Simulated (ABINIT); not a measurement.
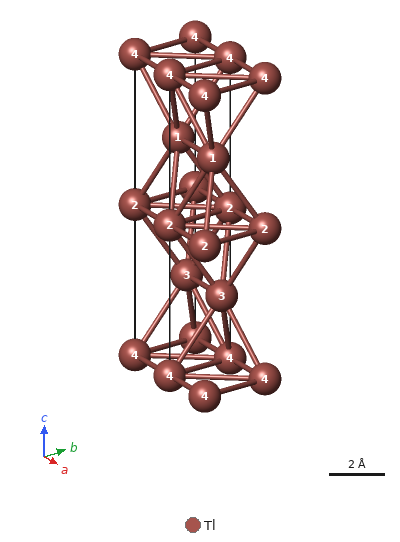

**Figure 1.** The structure (ball-and-stick view of the cell of the calculation, repeated 2 × 1 × 1, seen slightly off an axis; atoms are numbered from 1 in the order of the input). An atom can appear more than once, as a periodic image.

# Run report: Tl, positron calculation (part 1 of 2)

The run: positron calculation of Tl (P6₃/mmc, 4 atoms in the cell). Method and program: Kohn-Sham DFT of a periodic cell, PBEsol, JTH PAW PBE v2.0, no spin polarisation (ABINIT 10.8.3).

The structure derives from a Materials Project entry.

### Input file
```
# Datasets
ndtset 2

# Pseudopotentials
pp_dirpath "./"
pseudos "Tl.GGA_PBE-JTH.xml"

# Structure
acell 3*1.0
rprim
     6.6303640922     0.0000000000     0.0000000000
    -3.3151820461     5.7420637401     0.0000000000
     0.0000000000     0.0000000000    21.2889073790
ntypat 1
znucl 81
natom 4
typat 1 1 1 1
xred
            2/3            1/3            3/4
            0.0            0.0            1/2
            1/3            2/3            1/4
            0.0            0.0            0.0

# Plane-wave basis
ecut 19.0
pawecutdg 38.0

# Exchange and correlation
ixc -116133

# SCF cycle
nstep 80

# Output
iomode 3
prteig 0
prtebands 0
prtwf 0

# Dataset 1: electrons
kptopt1 1
ngkpt1 6 6 2
nshiftk1 1
shiftk1 0.0 0.0 0.0
nband1 32
occopt1 6
tsmear1 0.2 eV
tolvrs1 1.0e-10
prtden1 1

# Dataset 2: positron in the electrons' density
positron2 1
ixcpositron2 1
getden2 1
kptopt2 0
nkpt2 1
kpt2 0.0 0.0 0.0
nband2 1
occopt2 2
occ2 1.0
posocc2 1.0
toldfe2 1.0e-7
nline2 10
nnsclo2 2
optforces2 0
optstress2 0
prtden2 0
```

Launched with:
```bash
abinit run.abi > log 2>&1
```

### Output
```
.Version 10.8.3 of ABINIT
 DATASET    1 : space group P6_3/m m c (#194); Bravais hP (primitive hexag.)
================================================================================
 Values of the parameters that define the memory need for DATASET  1.
     intxc =       0    ionmov =       0      iscf =      17    lmnmax =      18
     lnmax =       6     mgfft =      90  mpssoang =       3    mqgrid =    5908
     natom =       4  nloc_mem =       2    nspden =       1   nspinor =       1
    nsppol =       1      nsym =      24    n1xccc =       1    ntypat =       1
    occopt =       6   xclevel =       2
       mpw =        3232          nfft =       65610          nkpt =          14
 PAW method is used; the additional fine FFT grid is defined by:
   mgfftf=       120    nfftf =    192000
================================================================================
================================================================================

 DATASET    2 : space group P6_3/m m c (#194); Bravais hP (primitive hexag.)
================================================================================
 Values of the parameters that define the memory need for DATASET  2.
     intxc =       0    ionmov =       0      iscf =      17    lmnmax =      18
     lnmax =       6     mgfft =      90  mpssoang =       3    mqgrid =    5908
     natom =       4  nloc_mem =       2    nspden =       1   nspinor =       1
    nsppol =       1      nsym =      24    n1xccc =       1    ntypat =       1
    occopt =       2   xclevel =       2
       mpw =        1641          nfft =       65610          nkpt =           1
 PAW method is used; the additional fine FFT grid is defined by:
   mgfftf=       120    nfftf =    192000
================================================================================
================================================================================

--------------------------------------------------------------------------------
------------- Echo of variables that govern the present computation ------------
--------------------------------------------------------------------------------
 -outvars: echo values of preprocessed input variables --------
            acell      1.0000000000E+00  1.0000000000E+00  1.0000000000E+00 Bohr
              amu      2.04383300E+02
             ecut      1.90000000E+01 Hartree
           getden1          0
           getden2          1
              ixc     -116133
           jdtset        1    2
           kptopt1          1
           kptopt2          0
         kptrlatt        6    0    0      0    6    0      0    0    2
          kptrlen1     3.97821846E+01
          kptrlen2     3.00000000E+01
            natom           4
            nband1         32
            nband2          1
           ndtset           2
            ngfft          27      27      90
          ngfftdg          40      40     120
             nkpt1         14
             nkpt2          1
            nline1          4
            nline2         10
           nnsclo1          0
           nnsclo2          2
            nstep          80
             nsym          24
           ntypat           1
           occopt1          6
           occopt2          2
        optforces1          2
        optforces2          0
        optstress1          1
        optstress2          0
        pawecutdg      3.80000000E+01 Hartree
         positron1          0
         positron2          1
           prtden1          1
           prtden2          0
        prtebands           0
           prteig           0
            prtwf           0
            rprim      6.6303640922E+00  0.0000000000E+00  0.0000000000E+00
                      -3.3151820461E+00  5.7420637401E+00  0.0000000000E+00
                       0.0000000000E+00  0.0000000000E+00  2.1288907379E+01
           shiftk1     0.00000000E+00  0.00000000E+00  0.00000000E+00
           shiftk2     5.00000000E-01  5.00000000E-01  5.00000000E-01
          spgroup         194
           toldfe1     0.00000000E+00 Hartree
           toldfe2     1.00000000E-07 Hartree
           tolvrs1     1.00000000E-10
           tolvrs2     0.00000000E+00
           tsmear1     7.34986444E-03 Hartree
           tsmear2     1.00000000E-02 Hartree
            typat      1  1  1  1
           useylm           1
           xangst      1.7543187876E+00  1.0128564243E+00  8.4492034668E+00
                       0.0000000000E+00  0.0000000000E+00  5.6328023112E+00
                      -1.0515621527E-16  2.0257128485E+00  2.8164011556E+00
                       0.0000000000E+00  0.0000000000E+00  0.0000000000E+00
            xcart      3.3151820461E+00  1.9140212467E+00  1.5966680534E+01
                       0.0000000000E+00  0.0000000000E+00  1.0644453690E+01
                      -1.9871644729E-16  3.8280424934E+00  5.3222268448E+00
                       0.0000000000E+00  0.0000000000E+00  0.0000000000E+00
             xred      6.6666666667E-01  3.3333333333E-01  7.5000000000E-01
                       0.0000000000E+00  0.0000000000E+00  5.0000000000E-01
                       3.3333333333E-01  6.6666666667E-01  2.5000000000E-01
                       0.0000000000E+00  0.0000000000E+00  0.0000000000E+00
            znucl       81.00000

================================================================================

 chkinp: Checking input parameters for consistency, jdtset=   1.

 chkinp: Checking input parameters for consistency, jdtset=   2.

================================================================================
== DATASET  1 ==================================================================

--- !DatasetInfo
iteration_state: {dtset: 1, }
dimensions: {natom: 4, nkpt: 14, mband: 32, nsppol: 1, nspinor: 1, nspden: 1, mpw: 3232, }
cutoff_energies: {ecut:  19.0, pawecutdg:  38.0, }
electrons: {nelect:   5.20000000E+01, charge:   0.00000000E+00, occopt:   6.00000000E+00, tsmear:   7.34986444E-03, }
meta: {optdriver: 0, ionmov: 0, optcell: 0, iscf: 17, paral_kgb: 0, }
...

 Real(R)+Recip(G) space primitive vectors, cartesian coordinates (Bohr,Bohr^-1):
 R(1)=  6.6303641  0.0000000  0.0000000  G(1)=  0.1508213  0.0870767  0.0000000
 R(2)= -3.3151820  5.7420637  0.0000000  G(2)=  0.0000000  0.1741534  0.0000000
 R(3)=  0.0000000  0.0000000 21.2889074  G(3)=  0.0000000  0.0000000  0.0469728
 Unit cell volume ucvol=  8.1051071E+02 bohr^3
 Angles (23,13,12)=  9.00000000E+01  9.00000000E+01  1.20000000E+02 degrees

 Coarse grid specifications (used for wave-functions):

 getcut: wavevector=  0.0000  0.0000  0.0000  ngfft=  27  27  90
         ecut(hartree)=     19.000   => boxcut(ratio)=   2.00042

 Fine grid specifications (used for densities):

 getcut: wavevector=  0.0000  0.0000  0.0000  ngfft=  40  40 120
         ecut(hartree)=     38.000   => boxcut(ratio)=   2.03129

--- Pseudopotential description ------------------------------------------------
- pspini: atom type   1  psp file is ./Tl.GGA_PBE-JTH.xml
 Pseudopotential format is: paw10
 basis_size (lnmax)=  6 (lmn_size= 18), orbitals=   0   0   1   1   2   2
 Spheres core radius: rc_sph= 2.41559714
 Shapefunction is BESSEL type: shapef(r,l)=aa(1,l)*jl(q(1,l)*r)+aa(2,l)*jl(q(2,l)*r)
 Radius for shape functions =  2.01775809
 Compensation charge density is not taken into account in XC energy/potential

   4.71167632E+03                                ecore*ucvol(ha*bohr**3)
--------------------------------------------------------------------------------

================================================================================

--- !BeginCycle
iteration_state: {dtset: 1, }
solver: {iscf: 17, nstep: 80, nline: 4, wfoptalg: 10, }
tolerances: {tolvrs: 1.00E-10, }
...

     iter   Etot(hartree)      deltaE(h)  residm     nres2
 ETOT  1  -202.98867198711    -2.030E+02 1.417E+00 3.360E+00
 ETOT  2  -205.06997700928    -2.081E+00 1.574E-01 7.531E-01
 ETOT  3  -205.07486628293    -4.889E-03 3.225E-02 1.422E-01
 ETOT  4  -205.07641168121    -1.545E-03 4.738E-02 3.804E-02
 ETOT  5  -205.07655937741    -1.477E-04 5.895E-03 9.154E-03
 ETOT  6  -205.07657979325    -2.042E-05 2.016E-02 1.746E-03
 ETOT  7  -205.07659474953    -1.496E-05 3.525E-03 8.603E-04
 ETOT  8  -205.07659327003     1.480E-06 9.600E-03 4.597E-05
 ETOT  9  -205.07659505152    -1.781E-06 3.956E-04 7.302E-06
 ETOT 10  -205.07659532701    -2.755E-07 8.069E-04 1.635E-06
 ETOT 11  -205.07659534529    -1.827E-08 1.986E-04 1.270E-07
 ETOT 12  -205.07659536728    -2.199E-08 3.985E-04 5.830E-07
 ETOT 13  -205.07659536830    -1.028E-09 9.260E-05 2.596E-07
 ETOT 14  -205.07659536763     6.722E-10 1.855E-04 7.994E-08
 ETOT 15  -205.07659536759     4.104E-11 4.170E-05 3.374E-09
 ETOT 16  -205.07659536806    -4.733E-10 8.397E-05 9.234E-09
 ETOT 17  -205.07659536817    -1.024E-10 1.852E-05 9.165E-09
 ETOT 18  -205.07659536815     1.509E-11 3.753E-05 7.371E-09
 ETOT 19  -205.07659536814     7.020E-12 8.187E-06 1.670E-08
 ETOT 20  -205.07659536815    -8.072E-12 1.930E-05 1.195E-08
 ETOT 21  -205.07659536817    -1.532E-11 6.025E-06 1.129E-08
 ETOT 22  -205.07659536820    -3.018E-11 1.868E-05 6.236E-09
 ETOT 23  -205.07659536820    -5.713E-12 5.840E-06 5.044E-09
 ETOT 24  -205.07659536820     5.770E-12 1.798E-05 3.233E-09
 ETOT 25  -205.07659536819     2.643E-12 5.623E-06 2.724E-09
 ETOT 26  -205.07659536819     8.527E-14 1.723E-05 3.012E-09
 ETOT 27  -205.07659536820    -8.242E-13 5.390E-06 2.881E-09
 ETOT 28  -205.07659536820    -2.672E-12 1.644E-05 3.050E-09
 ETOT 29  -205.07659536819     1.160E-11 5.146E-06 1.959E-10
 ETOT 30  -205.07659536819    -1.364E-12 1.564E-05 1.429E-10
 ETOT 31  -205.07659536819    -1.222E-12 4.890E-06 1.006E-11

 At SCF step   31       nres2   =  1.01E-11 < tolvrs=  1.00E-10 =>converged.

 Cartesian components of stress tensor (hartree/bohr^3)
  sigma(1 1)=  1.14477236E-04  sigma(3 2)=  0.00000000E+00
  sigma(2 2)=  1.14477236E-04  sigma(3 1)=  0.00000000E+00
  sigma(3 3)=  6.74954123E-05  sigma(2 1)=  0.00000000E+00

--- !ResultsGS
iteration_state: {dtset: 1, }
comment   : Summary of ground state results
lattice_vectors:
- [  6.6303641,   0.0000000,   0.0000000, ]
- [ -3.3151820,   5.7420637,   0.0000000, ]
- [  0.0000000,   0.0000000,  21.2889074, ]
lattice_lengths: [   6.63036,    6.63036,   21.28891, ]
lattice_angles: [ 90.000,  90.000, 120.000, ] # degrees, (23, 13, 12)
lattice_volume:   8.1051071E+02
convergence: {deltae: -1.222E-12, res2:  1.006E-11, residm:  4.890E-06, diffor: null, }
etotal    :  -2.05076595E+02
entropy   :   0.00000000E+00
fermie    :   2.16604420E-01
cartesian_stress_tensor: # hartree/bohr^3
- [  1.14477236E-04,   0.00000000E+00,   0.00000000E+00, ]
- [  0.00000000E+00,   1.14477236E-04,   0.00000000E+00, ]
- [  0.00000000E+00,   0.00000000E+00,   6.74954123E-05, ]
pressure_GPa:  -2.9073E+00
xred      :
- [  6.6667E-01,   3.3333E-01,   7.5000E-01, Tl]
- [  0.0000E+00,   0.0000E+00,   5.0000E-01, Tl]
- [  3.3333E-01,   6.6667E-01,   2.5000E-01, Tl]
- [  0.0000E+00,   0.0000E+00,   0.0000E+00, Tl]
cartesian_forces: # hartree/bohr
- [ -0.00000000E+00,  -0.00000000E+00,  -0.00000000E+00, ]
- [ -0.00000000E+00,  -0.00000000E+00,  -0.00000000E+00, ]
- [ -0.00000000E+00,  -0.00000000E+00,  -0.00000000E+00, ]
- [ -0.00000000E+00,  -0.00000000E+00,  -0.00000000E+00, ]
force_length_stats: {min:   0.00000000E+00, max:   0.00000000E+00, mean:   0.00000000E+00, }
...

 Integrated electronic density in atomic spheres:
 ------------------------------------------------
 Atom  Sphere_radius  Integrated_density
    1        2.41560         10.69593568
    2        2.41560         10.70660284
    3        2.41560         10.69593568
    4        2.41560         10.70660284

================================================================================

 ----iterations are completed or convergence reached----

 Mean square residual over all n,k,spin=   11.594E-09; max=  48.897E-07
 reduced coordinates (array xred) for    4 atoms
       0.666666666667      0.333333333333      0.750000000000
       0.000000000000      0.000000000000      0.500000000000
       0.333333333333      0.666666666667      0.250000000000
       0.000000000000      0.000000000000      0.000000000000
 rms dE/dt=  0.0000E+00; max dE/dt=  0.0000E+00; dE/dt below (all hartree)
    1       0.000000000000      0.000000000000      0.000000000000
    2       0.000000000000      0.000000000000      0.000000000000
    3       0.000000000000      0.000000000000      0.000000000000
    4       0.000000000000      0.000000000000      0.000000000000

 cartesian coordinates (angstrom) at end:
    1      1.75431878760075     1.01285642425066     8.44920346676160
    2      0.00000000000000     0.00000000000000     5.63280231117440
    3     -0.00000000000000     2.02571284850131     2.81640115558720
    4      0.00000000000000     0.00000000000000     0.00000000000000
```
